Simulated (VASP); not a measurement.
# GdSi2Rh2: structure and properties in VASP, part 7 of 9

What structure and properties does LDA + U give GdSi2Rh2, and how near are they to the measured ones? The start is a computed cell from the Materials Project.

VASP 6.6.1; LDA, DFT+U (Gd f 7 eV, Rh d 4 eV), spin-polarised from a ferromagnetic start; plane waves and PAW (Gd, Si, Rh_pv).

Still holding for the runs below: The cell holds one magnetic atom, so no antiferromagnetic order fits into it.

So far, moment of the cell, from the last line of the log (μB): step 3 (relaxing cell and atoms (LDA + U)) 7.24; step 7 (density of states (LDA + U)) 7.22. The relaxed cell has a = 3.984, c = 9.850 Å (conventional setting).

## Step 8: Vibrations at Γ (LDA + U)

Zone-centre modes test whether the atoms sit at a minimum within this cell. IBRION = 6 takes the force constants from differences of forces between displaced cells, so the forces must be tight.

File INCAR:

```
SYSTEM = GdSi2Rh2
PREC = Accurate
ENCUT = 450
EDIFF = 1E-08
NELM = 150
ISMEAR = 1
SIGMA = 0.2
LREAL = .FALSE.
ALGO = Normal
GGA = CA
NBANDS = 37
ISPIN = 2
MAGMOM = 6.936 -0.004 -0.004 0.01 0.01
LDAU = .TRUE.
LDAUTYPE = 2
LDAUL = 3 -1 2
LDAUU = 7 0 4
LDAUJ = 0 0 0
LDAUPRINT = 1
LASPH = .TRUE.
LMAXMIX = 6
AMIX = 0.2
BMIX = 1E-04
AMIX_MAG = 0.8
BMIX_MAG = 1E-04
LORBIT = 11
LWAVE = .FALSE.
LCHARG = .FALSE.
KPAR = 4
IBRION = 6
NFREE = 2
POTIM = 0.015
ISIF = 2
NSW = 1
```

File POSCAR:

```
GdSi2Rh2
1.0
   -1.9920775100      1.9920775100      4.9248211140
    1.9920775100     -1.9920775100      4.9248211140
    1.9920775100      1.9920775100     -4.9248211140
Gd Si Rh
1 2 2
Direct
    0.0000000000      0.0000000000      0.0000000000
    0.6239707304      0.6239707304      0.0000000000
    0.3760292696      0.3760292696      0.0000000000
    0.7500000000      0.2500000000      0.5000000000
    0.2500000000      0.7500000000      0.5000000000
```

File KPOINTS:

```
Automatic mesh
0
Gamma
11 11 11
0 0 0
```

Potentials, in the order of the species: Gd, Si and Rh_pv (PBE family, release 64).

Started as:

```sh
> mpirun -np 4 vasp_std
```

Log:

```text
[... set-up lines as in an earlier step ...]
 entering main loop
       N       E                     dE             d eps       ncg     rms          rms(c)
DAV:   1     0.453984805195E+03    0.45398E+03   -0.25003E+04 29866   0.598E+03
DAV:   2     0.145972928464E+02   -0.43939E+03   -0.40655E+03 28883   0.860E+02
DAV:   3    -0.306208982350E+02   -0.45218E+02   -0.43302E+02 28937   0.163E+02
DAV:   4    -0.341248741770E+02   -0.35040E+01   -0.34801E+01 36020   0.335E+01
DAV:   5    -0.343080313344E+02   -0.18316E+00   -0.18284E+00 33245   0.866E+00    0.483E+01
DAV:   6    -0.385415719449E+02   -0.42335E+01   -0.71486E+00 26434   0.117E+02    0.417E+01
DAV:   7    -0.388319837408E+02   -0.29041E+00   -0.20096E+00 31424   0.250E+01    0.382E+01
DAV:   8    -0.388530702573E+02   -0.21087E-01   -0.37882E-01 33050   0.747E+00    0.278E+01
DAV:   9    -0.388730989419E+02   -0.20029E-01   -0.44301E-01 30946   0.550E+00    0.991E+00
DAV:  10    -0.388647516268E+02    0.83473E-02   -0.87671E-02 29310   0.231E+00    0.356E+00
DAV:  11    -0.388668907104E+02   -0.21391E-02   -0.11594E-02 32406   0.727E-01    0.252E+00
DAV:  12    -0.388669635626E+02   -0.72852E-04   -0.24648E-03 32183   0.610E-01    0.188E+00
DAV:  13    -0.388669319020E+02    0.31661E-04   -0.39139E-03 28790   0.728E-01    0.501E-01
DAV:  14    -0.388669785619E+02   -0.46660E-04   -0.51667E-04 30636   0.189E-01    0.152E-01
DAV:  15    -0.388669552056E+02    0.23356E-04   -0.18166E-04 27095   0.103E-01    0.127E-01
DAV:  16    -0.388669650764E+02   -0.98708E-05   -0.19902E-05 31291   0.290E-02    0.587E-02
DAV:  17    -0.388669699491E+02   -0.48727E-05   -0.54151E-06 31510   0.200E-02    0.361E-02
DAV:  18    -0.388669718800E+02   -0.19308E-05   -0.19001E-06 27529   0.978E-03    0.161E-02
DAV:  19    -0.388669725057E+02   -0.62569E-06   -0.74261E-07 29600   0.732E-03    0.104E-02
DAV:  20    -0.388669728651E+02   -0.35945E-06   -0.43334E-07 27115   0.482E-03    0.372E-03
DAV:  21    -0.388669728698E+02   -0.46530E-08   -0.71642E-08 25823   0.189E-03
   1 F= -.38866973E+02 E0= -.38866989E+02  d E =0.481910E-04  mag=     7.2128
 Found     6 degrees of freedom:
 Finite differences POTIM= 0.01500 DOF=   6
 bond charge predicted
       N       E                     dE             d eps       ncg     rms          rms(c)
DAV:   1    -0.388288116771E+02    0.38161E-01   -0.11758E+00 42151   0.113E+01    0.267E+00
DAV:   2    -0.388637613649E+02   -0.34950E-01   -0.54968E-02 50107   0.189E+00    0.702E-01
DAV:   3    -0.388661033956E+02   -0.23420E-02   -0.72911E-03 52502   0.516E-01    0.742E-01
DAV:   4    -0.388662158812E+02   -0.11249E-03   -0.11682E-03 54716   0.116E-01    0.537E-01
DAV:   5    -0.388662996375E+02   -0.83756E-04   -0.10412E-04 54153   0.856E-02    0.275E-01
DAV:   6    -0.388662943745E+02    0.52630E-05   -0.43540E-05 55325   0.455E-02    0.150E-01
DAV:   7    -0.388662921034E+02    0.22711E-05   -0.27994E-05 53211   0.467E-02    0.436E-02
DAV:   8    -0.388662937182E+02   -0.16148E-05   -0.10563E-05 56753   0.180E-02    0.177E-02
DAV:   9    -0.388662942375E+02   -0.51937E-06   -0.15557E-06 58022   0.693E-03    0.155E-02
DAV:  10    -0.388662945604E+02   -0.32285E-06   -0.41526E-07 55311   0.659E-03    0.545E-03
DAV:  11    -0.388662946172E+02   -0.56785E-07   -0.84811E-08 51164   0.214E-03    0.416E-03
DAV:  12    -0.388662946096E+02    0.75906E-08   -0.87332E-09 22524   0.110E-03
   2 F= -.38866295E+02 E0= -.38866312E+02  d E =0.529696E-04  mag=     7.2127
[... from here on, the cycles between the ionic steps are left out ...]
   3 F= -.38866295E+02 E0= -.38866312E+02  d E =0.529717E-04  mag=     7.2127
   4 F= -.38866151E+02 E0= -.38866168E+02  d E =0.511578E-04  mag=     7.2128
   5 F= -.38866151E+02 E0= -.38866168E+02  d E =0.511722E-04  mag=     7.2128
   6 F= -.38865727E+02 E0= -.38865743E+02  d E =0.497816E-04  mag=     7.2128
   7 F= -.38865727E+02 E0= -.38865743E+02  d E =0.497878E-04  mag=     7.2128
   8 F= -.38864751E+02 E0= -.38864806E+02  d E =0.162154E-03  mag=     7.2185
   9 F= -.38865876E+02 E0= -.38865857E+02  d E =-.572674E-04  mag=     7.2070
  10 F= -.38865063E+02 E0= -.38865079E+02  d E =0.507112E-04  mag=     7.2127
  11 F= -.38865063E+02 E0= -.38865079E+02  d E =0.506552E-04  mag=     7.2127
  12 F= -.38865808E+02 E0= -.38865826E+02  d E =0.537173E-04  mag=     7.2126
 Finite differences progress:
  Degree of freedom:   6/  6
  Displacement:        1/  2
  Total:              11/ 12
 bond charge predicted
       N       E                     dE             d eps       ncg     rms          rms(c)
DAV:   1    -0.388033481689E+02    0.62460E-01   -0.54854E+00 36128   0.248E+01    0.637E-01
DAV:   2    -0.388658307236E+02   -0.62483E-01   -0.63250E-01 44687   0.683E+00    0.308E-01
DAV:   3    -0.388664034400E+02   -0.57272E-03   -0.12703E-02 47455   0.596E-01    0.246E-01
DAV:   4    -0.388660002992E+02    0.40314E-03   -0.16983E-03 53618   0.293E-01    0.150E-01
DAV:   5    -0.388658323537E+02    0.16795E-03   -0.31314E-04 43403   0.168E-01    0.731E-02
DAV:   6    -0.388658077844E+02    0.24569E-04   -0.12470E-04 51281   0.111E-01    0.439E-02
DAV:   7    -0.388658082452E+02   -0.46078E-06   -0.17713E-05 48828   0.358E-02    0.402E-02
DAV:   8    -0.388658080487E+02    0.19650E-06   -0.21562E-06 55686   0.168E-02    0.282E-02
DAV:   9    -0.388658079845E+02    0.64147E-07   -0.76277E-07 51340   0.134E-02    0.145E-02
DAV:  10    -0.388658080602E+02   -0.75657E-07   -0.46423E-07 56912   0.982E-03    0.251E-03
DAV:  11    -0.388658080649E+02   -0.47221E-08   -0.17937E-07 59072   0.319E-03    0.422E-03
DAV:  12    -0.388658080656E+02   -0.72032E-09   -0.41283E-09 22503   0.378E-04
  13 F= -.38865808E+02 E0= -.38865826E+02  d E =0.537043E-04  mag=     7.2126
 Finite differences progress:
  Degree of freedom:   6/  6
  Displacement:        2/  2
  Total:              12/ 12
```

The job ended after 78 min (4 MPI ranks of Intel Xeon Platinum 8259CL at 2.50GHz (Skylake/Cascade Lake), shared host; peak memory 8.2 GiB).

OUTCAR, selected parts (step 8):

```text
   k-points           NKPTS =    126   k-points in BZ     NKDIM =    126   number of bands    NBANDS=     37

   NELECT =      56.0000    total number of electrons

atom =   1  type =  1  l = 3

 onsite density matrix

spin component  1

  0.9902 -0.0000  0.0002 -0.0000 -0.0000  0.0000 -0.0000
 -0.0000  0.9905  0.0000  0.0000  0.0000 -0.0000 -0.0000
  0.0002  0.0000  0.9908  0.0000 -0.0000  0.0000 -0.0000
 -0.0000  0.0000  0.0000  0.9911  0.0000  0.0000 -0.0000
 -0.0000  0.0000 -0.0000  0.0000  0.9908  0.0000 -0.0002
  0.0000 -0.0000  0.0000  0.0000  0.0000  0.9910  0.0000
 -0.0000 -0.0000 -0.0000 -0.0000 -0.0002  0.0000  0.9902

spin component  2

  0.0028 -0.0000 -0.0007 -0.0000 -0.0000  0.0000  0.0000
 -0.0000  0.0030  0.0000  0.0000  0.0000 -0.0000 -0.0000
 -0.0007  0.0000  0.0039  0.0000 -0.0000  0.0000 -0.0000
 -0.0000  0.0000  0.0000  0.0031  0.0000  0.0000 -0.0000
 -0.0000  0.0000 -0.0000  0.0000  0.0039  0.0000  0.0006
  0.0000 -0.0000  0.0000  0.0000  0.0000  0.0045  0.0000
  0.0000 -0.0000 -0.0000 -0.0000  0.0006  0.0000  0.0027

 occupancies and eigenvectors

  o =  0.0025  v =  0.0000  0.0000  0.0000  0.0000  0.0000  0.0000  0.0000  0.0000  0.0000 -0.0000 -0.0000  0.4165  0.0000 -0.9091      0.0000  0.0000  0.0000  0.0000  0.0000  0.0000  0.0000  0.0000  0.0000  0.0000  0.0000  0.0000  0.0000  0.0000
  o =  0.0025  v =  0.0000  0.0000  0.0000  0.0000  0.0000  0.0000  0.0000  0.9089  0.0000  0.4169 -0.0000  0.0000 -0.0000  0.0000      0.0000  0.0000  0.0000  0.0000  0.0000  0.0000  0.0000  0.0000  0.0000  0.0000  0.0000  0.0000  0.0000  0.0000
  o =  0.0030  v =  0.0000  0.0000  0.0000  0.0000  0.0000  0.0000  0.0000  0.0000 -1.0000  0.0000  0.0000 -0.0000  0.0000 -0.0000      0.0000  0.0000  0.0000  0.0000  0.0000  0.0000  0.0000  0.0000  0.0000  0.0000  0.0000  0.0000  0.0000  0.0000
  o =  0.0031  v =  0.0000  0.0000  0.0000  0.0000  0.0000  0.0000  0.0000  0.0000  0.0000 -0.0000  0.9996  0.0000 -0.0287 -0.0000      0.0000  0.0000  0.0000  0.0000  0.0000  0.0000  0.0000  0.0000  0.0000  0.0000  0.0000  0.0000  0.0000  0.0000
  o =  0.0042  v =  0.0000  0.0000  0.0000  0.0000  0.0000  0.0000  0.0000  0.0000 -0.0000  0.0000  0.0000  0.9091 -0.0000  0.4165      0.0000  0.0000  0.0000  0.0000  0.0000  0.0000  0.0000  0.0000  0.0000  0.0000  0.0000  0.0000  0.0000  0.0000
  o =  0.0042  v =  0.0000  0.0000  0.0000  0.0000  0.0000  0.0000  0.0000 -0.4169  0.0000  0.9089  0.0000 -0.0000  0.0000 -0.0000      0.0000  0.0000  0.0000  0.0000  0.0000  0.0000  0.0000  0.0000  0.0000  0.0000  0.0000  0.0000  0.0000  0.0000
  o =  0.0045  v =  0.0000  0.0000  0.0000  0.0000  0.0000  0.0000  0.0000  0.0000  0.0000 -0.0000  0.0287  0.0000  0.9996  0.0000      0.0000  0.0000  0.0000  0.0000  0.0000  0.0000  0.0000  0.0000  0.0000  0.0000  0.0000  0.0000  0.0000  0.0000
  o =  0.9901  v =  0.0000 -0.0000 -0.0000 -0.0000 -0.3189  0.0000 -0.9478  0.0000  0.0000  0.0000  0.0000  0.0000  0.0000  0.0000      0.0000  0.0000  0.0000  0.0000  0.0000  0.0000  0.0000  0.0000  0.0000  0.0000  0.0000  0.0000  0.0000  0.0000
  o =  0.9901  v =  0.9483  0.0000 -0.3174  0.0000 -0.0000  0.0000 -0.0000  0.0000  0.0000  0.0000  0.0000  0.0000  0.0000  0.0000      0.0000  0.0000  0.0000  0.0000  0.0000  0.0000  0.0000  0.0000  0.0000  0.0000  0.0000  0.0000  0.0000  0.0000
  o =  0.9905  v = -0.0000  1.0000 -0.0000  0.0000 -0.0000  0.0000 -0.0000  0.0000  0.0000  0.0000  0.0000  0.0000  0.0000  0.0000      0.0000  0.0000  0.0000  0.0000  0.0000  0.0000  0.0000  0.0000  0.0000  0.0000  0.0000  0.0000  0.0000  0.0000
  o =  0.9909  v =  0.0000 -0.0000 -0.0000  0.0000 -0.9478  0.0000  0.3189  0.0000  0.0000  0.0000  0.0000  0.0000  0.0000  0.0000      0.0000  0.0000  0.0000  0.0000  0.0000  0.0000  0.0000  0.0000  0.0000  0.0000  0.0000  0.0000  0.0000  0.0000
[...]
X         Y         Z           dx          dy          dz
      0.000000  0.000000  0.000000    -0.000000    0.000000    0.000000
      0.000000  0.000000  6.145888     0.000000    0.000000   -0.000000
      0.000000  0.000000  3.703754     0.000000   -0.000000   -0.000000
     -0.000000  1.992078  2.462411     0.000000   -0.000000   -0.707107
      1.992078 -0.000000  2.462411     0.000000    0.000000    0.707107

  10 f  =    4.244068 THz    26.666267 2PiTHz  141.566875 cm-1    17.552048 meV
             X         Y         Z           dx          dy          dz
      0.000000  0.000000  0.000000    -0.000000   -0.000000    0.788916
      0.000000  0.000000  6.145888     0.000000    0.000000   -0.155594
      0.000000  0.000000  3.703754     0.000000    0.000000   -0.155594
     -0.000000  1.992078  2.462411     0.000000    0.000000   -0.405705
      1.992078 -0.000000  2.462411     0.000000    0.000000   -0.405705

  11 f  =    3.612674 THz    22.699097 2PiTHz  120.505819 cm-1    14.940811 meV
             X         Y         Z           dx          dy          dz
      0.000000  0.000000  0.000000     0.657338    0.423836    0.000000
      0.000000  0.000000  6.145888    -0.087932   -0.056696   -0.000000
      0.000000  0.000000  3.703754    -0.087932   -0.056696   -0.000000
     -0.000000  1.992078  2.462411    -0.359714   -0.231935   -0.000000
      1.992078 -0.000000  2.462411    -0.359714   -0.231935   -0.000000

  12 f  =    3.612674 THz    22.699097 2PiTHz  120.505819 cm-1    14.940811 meV
             X         Y         Z           dx          dy          dz
      0.000000  0.000000  0.000000    -0.423836    0.657338   -0.000000
      0.000000  0.000000  6.145888     0.056696   -0.087932    0.000000
      0.000000  0.000000  3.703754     0.056696   -0.087932   -0.000000
     -0.000000  1.992078  2.462411     0.231935   -0.359714    0.000000
      1.992078 -0.000000  2.462411     0.231935   -0.359714   -0.000000

  13 f/i=    0.003070 THz     0.019292 2PiTHz    0.102418 cm-1     0.012698 meV
             X         Y         Z           dx          dy          dz
      0.000000  0.000000  0.000000    -0.000000   -0.000000   -0.611950
      0.000000  0.000000  6.145888    -0.000000   -0.000000   -0.259027
      0.000000  0.000000  3.703754    -0.000000   -0.000000   -0.259027
     -0.000000  1.992078  2.462411    -0.000000   -0.000000   -0.495645
      1.992078 -0.000000  2.462411    -0.000000   -0.000000   -0.495645

  14 f/i=    0.003555 THz     0.022336 2PiTHz    0.118578 cm-1     0.014702 meV
             X         Y         Z           dx          dy          dz
      0.000000  0.000000  0.000000    -0.564615    0.235691   -0.000000
      0.000000  0.000000  6.145888    -0.239056    0.099790   -0.000000
      0.000000  0.000000  3.703754    -0.239056    0.099790   -0.000000
     -0.000000  1.992078  2.462411    -0.457449    0.190956   -0.000000
      1.992078 -0.000000  2.462411    -0.457449    0.190956   -0.000000

  15 f/i=    0.003555 THz     0.022336 2PiTHz    0.118578 cm-1     0.014702 meV
             X         Y         Z           dx          dy          dz
      0.000000  0.000000  0.000000     0.235691    0.564615   -0.000000
      0.000000  0.000000  6.145888     0.099790    0.239056   -0.000000
      0.000000  0.000000  3.703754     0.099790    0.239056   -0.000000
     -0.000000  1.992078  2.462411     0.190956    0.457449   -0.000000
      1.992078 -0.000000  2.462411     0.190956    0.457449   -0.000000

 ELASTIC MODULI CONTR FROM IONIC RELAXATION (kBar)
 Direction    XX          YY          ZZ          XY          YZ          ZX
 --------------------------------------------------------------------------------
 XX        -213.3389    -35.3659   -130.4048      0.0000     -0.0000      0.0000
 YY         -35.3659   -213.3389   -130.4048      0.0000     -0.0000      0.0000
 ZZ        -130.4048   -130.4048   -136.7519      0.0000     -0.0000      0.0000
 XY           0.0000      0.0000      0.0000      0.0000      0.0000      0.0000
 YZ          -0.0000     -0.0000     -0.0000      0.0000   -179.4258     -0.0000
 ZX           0.0000      0.0000      0.0000      0.0000     -0.0000   -179.4258
 --------------------------------------------------------------------------------

 magnetization (x)
# of ion       s       p       d       f       tot
--------------------------------------------------
    1       -0.002  -0.061   0.092   6.906   6.934
    2       -0.004  -0.001   0.000   0.000  -0.005
    3       -0.004  -0.001   0.000   0.000  -0.005
    4       -0.002  -0.000   0.004   0.000   0.002
    5       -0.002  -0.000   0.004   0.000   0.002
--------------------------------------------------
tot         -0.015  -0.063   0.100   6.906   6.927

[... 6 parts as in an earlier step ...]

[... 15 further parts left out ...]
[key lines of the parts left out:]
E-fermi :   8.8845
```

CONTCAR:

```
GdSi2Rh2
   1.00000000000000
    -1.9920775100000001    1.9920775100000001    4.9248211140000002
     1.9920775100000001   -1.9920775100000001    4.9248211140000002
     1.9920775100000001    1.9920775100000001   -4.9248211140000002
  Gd              Si              Rh
     1     2     2
Direct
     0.0000000000000000    0.0000000000000000    0.0000000000000000
     0.6239707304000035    0.6239707304000035    0.0000000000000000
     0.3760292695999965    0.3760292695999965    0.0000000000000000
     0.7484771020456603    0.2484771020456602    0.5000000000000001
     0.2500000000000000    0.7500000000000000    0.5000000000000000
```

The last energy, forces, stress and levels in OUTCAR belong to the last displaced cell, not to the cell of POSCAR. DFT+U on an f shell has many metastable occupations, and no search among them was made. A U on the itinerant d states of such a compound is hard to justify; it moves the bands at the Fermi level.

This step gave:

| Property | Result |
| --- | --- |
| bands | 37 |
| irreducible k-points | 126 |
| pressure of the cell | -0.06267 GPa |
| largest force of the cell | 0.03721 eV/Å |

Modes at Γ, with each element's share of the kinetic energy:

| mode | frequency (cm⁻¹) | symmetry | Gd % | Si % | Rh % |
| --- | --- | --- | --- | --- | --- |
| 1 | -0.1 | acoustic | 37 | 13 | 49 |
| 2 | -0.1 | acoustic | 37 | 13 | 49 |
| 3 | -0.1 | acoustic | 37 | 13 | 49 |
| 4 | 120.5 | Eu | 61 | 2 | 37 |
| 5 | 120.5 | Eu | 61 | 2 | 37 |
| 6 | 141.6 | A2u | 62 | 5 | 33 |
| 7 | 169.4 | Bg | 0 | 0 | 100 |
| 8 | 219.3 | Eg | 0 | 23 | 77 |
| 9 | 219.3 | Eg | 0 | 23 | 77 |
| 10 | 329.3 | A2u | 0 | 82 | 18 |
| 11 | 350.2 | Eu | 1 | 84 | 14 |
| 12 | 350.2 | Eu | 1 | 84 | 14 |
| 13 | 361.4 | Eg | 0 | 77 | 23 |
| 14 | 361.4 | Eg | 0 | 77 | 23 |
| 15 | 443.9 | A1g | 0 | 100 | 0 |

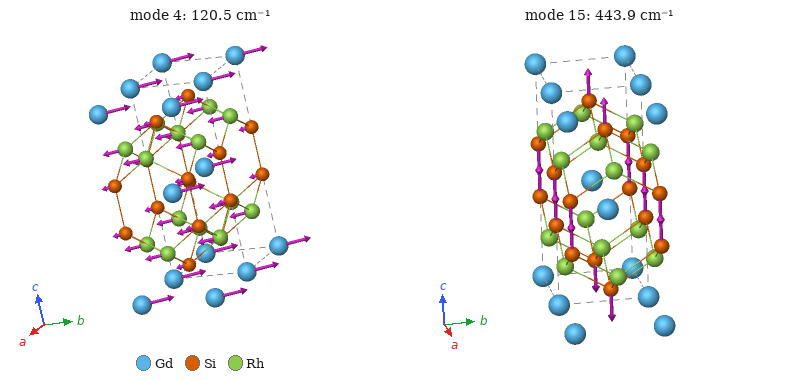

Displacement patterns of modes 4 and 15 at Γ; arrows are exaggerated. 2×1×1 conventional cells are drawn. Some periodic images of atoms are drawn too.

The three acoustic modes lie within 0.1 cm⁻¹ of zero, and all others are real. By the characters of their eigenvectors the optical modes sort into (cm⁻¹) Raman active: Bg 169, Eg 219, Eg 361, A1g 444; infrared active: Eu 121, A2u 142, A2u 329, Eu 350. B labels carry no number here, since it depends on the setting of the axes. With a centre of inversion no mode is active in both.

[end of part 7 of 9]

[Lines on the potential files, build, host, timing and source positions are cut from VASP's logs without a mark.]

[Logs are printed without paths, hosts, clocks, repeated set-up lines and the standing remarks that a program may print on its own settings, such as how far it seeks lower states.]

[Hosts, paths, dates, database ids (printed as entryN), source tags and the programs' standing remarks are cut or masked in the printed files.]

[A measured line is paired with the nearest computed mode of its activity, which favours agreement.]

[In band tables of VASP the shares of atoms and orbitals are scaled to a sum of 1 inside the atoms' spheres.]
